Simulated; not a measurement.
# BaNaCeBiO6 (F-43m): the gap up the ladder of methods, part 3 of 3

What gap does each level of theory give for BaNaCeBiO6 (F-43m), and in what time?

Density functionals, hybrids and G0W0, plane waves, PAW. Known limits of the many-body steps: finite bands, screening cutoff and k mesh; no spin-orbit coupling in G0W0; no spin polarisation.

So far. Step 11 (G0W0@HSE06, 4×4×4 mesh, 900 empty bands, screening to …): Over all 8 irreducible mesh points the G0W0 gap is 3.537 eV, from k = Γ to k = (0.000, -0.500, -0.500). The HSE06 gap of this run on the mesh is 3.001 eV. The two states that bound the G0W0 gap lie that far apart at the start, so the correction of the gap is 3.537 − 3.001 = +0.536 eV. G0W0@HSE06 against G0W0@PBE with 941 bands: 3.537 − 2.820 = +0.717 eV, with the same mesh, files and cutoffs, and both edges at the same k points.

In doubt: a part-filled 4f shell, where there is one, can sit in one of many states (step 5), so energies may not be the lowest and differences between runs may mislead; one-shot GW on d or f shells is unsure (steps 10, 11, 12), so the values of those runs are not to be relied on; masses and optical values from hybrid runs of this build are listed as unsure, which bears on the screening that GW takes from such a start.

### 13. All levels together

Each gap is the least one over the points named; times are wall times on shared hosts, not benchmarks. A G0W0 time includes the run's own self-consistent start. Runs with listed points see these and the mesh alone, so an edge that moves elsewhere is missed. Rows marked * are further runs, not shown as steps, whose inputs differ from the G0W0 step on the same start in the columns given; solver thresholds can differ too. Symmetry makes (-0.500, -0.500, 0.000) and (0.000, -0.500, -0.500) one point.

```tsv
level	mesh	files, cutoff	bands summed, screening	points	gap (eV)	valence top	conduction bottom	least direct gap (eV)	time
LDA	6×6×6	soft_1 PAW, 420 eV	-	mesh and listed points	1.592	Γ	(-0.500, -0.500, 0.000)	1.613	14 s
PBEsol	6×6×6	soft_1 PAW, 420 eV	-	mesh and listed points	1.639	Γ	(-0.500, -0.500, 0.000)	1.660	11 s
PBE	6×6×6	soft_1 PAW, 420 eV	-	mesh and path	1.684	Γ	(-0.500, -0.500, 0.000)	1.705	5.4 s
PBE+SOC	6×6×6	soft_1 PAW, 420 eV	-	mesh and listed points	1.722	Γ	(-0.500, -0.500, 0.000)	1.748	8.1 s
r2SCAN	6×6×6	soft_1 PAW, 500 eV	-	mesh and listed points	2.071	Γ	(-0.500, -0.500, 0.000)	2.091	6.2 s
HSE06	4×4×4	soft_1 PAW, 420 eV	-	mesh and listed points	3.001	Γ	(-0.500, -0.500, 0.000)	3.023	35 s
PBE0	4×4×4	soft_1 PAW, 420 eV	-	mesh and listed points	3.738	Γ	(-0.500, -0.500, 0.000)	3.761	48 s
DDH-PBE0	4×4×4	soft_1 PAW, 420 eV	-	mesh and listed points	3.133	Γ	(-0.500, -0.500, 0.000)	3.155	66 s
G0W0@PBE*	4×4×4	soft_1 PAW, 420 eV	188, 54 eV	all 8 irreducible mesh points	3.054	Γ	(0.000, -0.500, -0.500)	3.082	10 s
G0W0@PBE*	4×4×4	soft_1 PAW, 420 eV	459, 108 eV	all 8 irreducible mesh points	2.899	Γ	(0.000, -0.500, -0.500)	2.925	16 s
G0W0@PBE	4×4×4	soft_1 PAW, 420 eV	941, 180 eV	all 8 irreducible mesh points	2.820	Γ	(0.000, -0.500, -0.500)	2.845	44 s
G0W0@PBE*	2×2×2	soft_1 PAW, 420 eV	459, 108 eV	all 3 irreducible mesh points	2.906	Γ	(0.000, -0.500, -0.500)	2.930	6.4 s
G0W0@HSE06	4×4×4	soft_1 PAW, 420 eV	941, 180 eV	all 8 irreducible mesh points	3.537	Γ	(0.000, -0.500, -0.500)	3.563	2.1 min
G0W0@PBE0	4×4×4	soft_1 PAW, 420 eV	941, 180 eV	all 8 irreducible mesh points	3.768	Γ	(0.000, -0.500, -0.500)	3.795	2.9 min
```

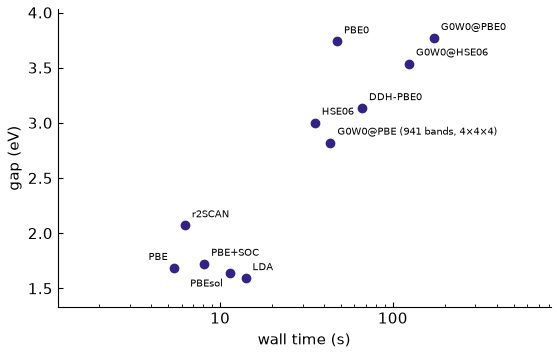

Gap against wall time for the runs shown as steps.

### 14. Outcome

| Property | Result |
| --- | --- |
| LDA, over mesh and listed points | 1.592 eV |
| PBEsol, over mesh and listed points | 1.639 eV |
| PBE, over mesh and path | 1.684 eV |
| PBE+SOC, over mesh and listed points | 1.722 eV |
| r2SCAN, over mesh and listed points | 2.071 eV |
| HSE06, over mesh and listed points | 3.001 eV |
| PBE0, over mesh and listed points | 3.738 eV |
| DDH-PBE0, over mesh and listed points | 3.133 eV |
| G0W0@PBE (941 bands, 4×4×4), over all 8 irreducible mesh points | 2.820 eV |
| G0W0@HSE06, over all 8 irreducible mesh points | 3.537 eV |
| G0W0@PBE0, over all 8 irreducible mesh points | 3.768 eV |
| known limits | finite bands, screening cutoff and k mesh; no spin-orbit coupling in G0W0; no spin polarisation |

In words: The rows run from 1.592 eV (LDA) to 3.768 eV (G0W0@PBE0). They differ in mesh, plane-wave cutoff, bands and screening cutoff of G0W0 and the points over which the gap was sought as well as in level, so only pairs that share these are like for like. PBEsol against LDA: 1.639 − 1.592 = +0.047 eV, with the same mesh, files and cutoff, and both edges at the same k points. PBE against PBEsol: 1.684 − 1.639 = +0.045 eV, with the same mesh, files and cutoff, and both edges at the same k points. PBE+SOC against PBE: 1.722 − 1.684 = +0.038 eV, with the same mesh, set of files (read in its fully relativistic form for the spin-orbit run) and cutoff, and both edges at the same k points. The spin-orbit run sees mesh and listed points alone, so its gap is an upper bound: the coupling can move an edge off these points, the more so as this crystal has no centre of inversion, and the change over the zone, its sign included where it is small, is not known. PBE0 against HSE06: 3.738 − 3.001 = +0.737 eV, with the same mesh, files and cutoff, and both edges at the same k points. DDH-PBE0 against PBE0: 3.133 − 3.738 = −0.605 eV, with the same mesh, files and cutoff, and both edges at the same k points. G0W0@HSE06 against G0W0@PBE with 941 bands: 3.537 − 2.820 = +0.717 eV, with the same mesh, files and cutoffs, and both edges at the same k points. G0W0@PBE0 against G0W0@HSE06 with 941 bands: 3.768 − 3.537 = +0.231 eV, with the same mesh, files and cutoffs, and both edges at the same k points. The dielectric-dependent hybrid took 0.179 of exact exchange, against 0.25 in PBE0. G0W0@PBE (941 bands, 4×4×4) moves the gap of its own start on the mesh by 2.820 − 1.684 = +1.136 eV, between the same two levels. Both edges that PBE shows over mesh and path lie at k points where levels were corrected. Levels at other points were not corrected, so a lower G0W0 gap elsewhere in the zone is not ruled out. G0W0@HSE06 moves the gap of its own start on the mesh by 3.537 − 3.001 = +0.536 eV, between the same two levels. Both edges that HSE06 shows over mesh and listed points lie at k points where levels were corrected. Levels at other points were not corrected, so a lower G0W0 gap elsewhere in the zone is not ruled out. G0W0@PBE0 moves the gap of its own start on the mesh by 3.768 − 3.738 = +0.030 eV, between the same two levels. Both edges that PBE0 shows over mesh and listed points lie at k points where levels were corrected. Levels at other points were not corrected, so a lower G0W0 gap elsewhere in the zone is not ruled out. What spin-orbit coupling does to the G0W0 levels was not computed, so no sum with the G0W0 gap is formed. For G0W0@PBE: from 188 bands and 54 eV to 941 bands and 180 eV the gap moves by 2.820 − 3.054 = −0.234 eV (rung by rung 3.054, 2.899, 2.820 eV); bands and screening cutoff rise together, so their parts are not told apart. A line in one over the bands through the two highest rungs gives 2.820 + (2.820 − 2.899) × 459 / (941 − 459) = 2.745 eV, and through the pair below 2.899 + (2.899 − 3.054) × 188 / (459 − 188) = 2.791 eV. The two differ by 0.046 eV, not under the 0.030 eV asked, so the law does not hold well over these rungs and the limit is not known. The other G0W0 rows are shown at one basis each (941 bands), so their distance from the limit is not known here. With the 2×2×2 mesh in place of the 4×4×4 mesh and all else as in the G0W0@PBE row with 459 bands, the gap differs by 2.906 − 2.899 = +0.007 eV, and that of the start by 1.673 − 1.684 = −0.011 eV. For G0W0@PBE (941 bands, 4×4×4): the program's warnings for this run: metallic iterate. The program marks 19 of the 48 corrected levels as in doubt (Z under floor, energies apart), neither edge state among them. For G0W0@HSE06: the program's warnings for this run: metallic iterate. For G0W0@PBE0: the program's warnings for this run: metallic iterate. For the further run with 188 bands on the 4×4×4 mesh, the program warns: metallic iterate. For the further run with 459 bands on the 4×4×4 mesh, the program warns: metallic iterate. For the further run with 459 bands on the 2×2×2 mesh, the program warns: metallic iterate. The G0W0 runs are scalar-relativistic. The runs have no spin polarisation, and the cell holds Ce; whether a magnetic state lies lower is not shown here. The cell holds Ce; where the f levels lie against the gap was not analysed here. G0W0@PBE runs of this series with other atomic data on the same mesh, not shown as steps, give 2.891 eV (hard PAW, 930 eV, 1379 bands, screening to 234 eV); where bands and cutoffs differ too, the part of the files is not isolated.

Wall times in the study that this comes from, which may hold more runs than are used here (BaNaCeBiO6, 10 atoms), all on 1 × NVIDIA H100 80GB HBM3 (shared by up to 6 runs) with 2 threads of AMD EPYC 7R13 (Zen 3), shared host:

| run | level | k-mesh | cutoff | empty bands | screening cutoff | frequencies | runs | wall time |
| --- | --- | --- | --- | --- | --- | --- | --- | --- |
| SCF and bands | PBE | 6×6×6 | 420 eV | – | – | – | 1 | 5.4 s |
| G0W0 | PBE | 2×2×2 to 4×4×4 | 420 eV to 930 eV | 147 to 1334 | 54 eV to 234 eV | contour deformation | 5 | 6.4 s to 2.2 min each |
| SCF and bands | HSE06 | 4×4×4 | 420 eV | – | – | – | 1 | 35 s |
| SCF and bands | r2SCAN | 6×6×6 | 500 eV | – | – | – | 1 | 6.2 s |
| SCF and bands | PBE, spin-orbit | 6×6×6 | 420 eV | – | – | – | 1 | 8.1 s |
| G0W0 | HSE06 | 4×4×4 | 420 eV | 900 | 180 eV | contour deformation | 1 | 2.1 min |
| SCF and bands | PBE0 | 4×4×4 | 420 eV | – | – | – | 1 | 48 s |
| SCF and bands | LDA | 6×6×6 | 420 eV | – | – | – | 1 | 14 s |
| SCF and bands | PBEsol | 6×6×6 | 420 eV | – | – | – | 1 | 11 s |
| G0W0 | PBE0 | 4×4×4 | 420 eV | 900 | 180 eV | contour deformation | 1 | 2.9 min |
| SCF and bands | dielectric-dependent PBE0 | 4×4×4 | 420 eV | – | – | – | 1 | 66 s |

[Paths, hosts, dates, memory and timing lines, banners, echoed tables and standing remarks are left out of the program output.]

[Logs are printed without paths, hosts, clocks, repeated set-up lines and the standing remarks that a program may print on its own settings, such as how far it seeks lower states.]

[Runs of the session that timed out or met a known fault of the program may be left out.]

[Cells called generated may have been cut or substituted from an entry of the Crystallography Open Database or the Materials Project.]

[Hosts, paths, dates, database ids (printed as entryN), source tags and the programs' standing remarks are cut or masked in the printed files.]

[Where an RPA ε∞ is given, it is that of the G0W0 mesh and is not shown converged in it. Names of k-points follow the symmetry that the program found, which can be lower than the space group named. Band edges on a path are those of the sampled points; other points can move an edge, and change direct to indirect where valleys lie close.]

[Hybrid gaps are those of their k-mesh and are not shown converged in it.]
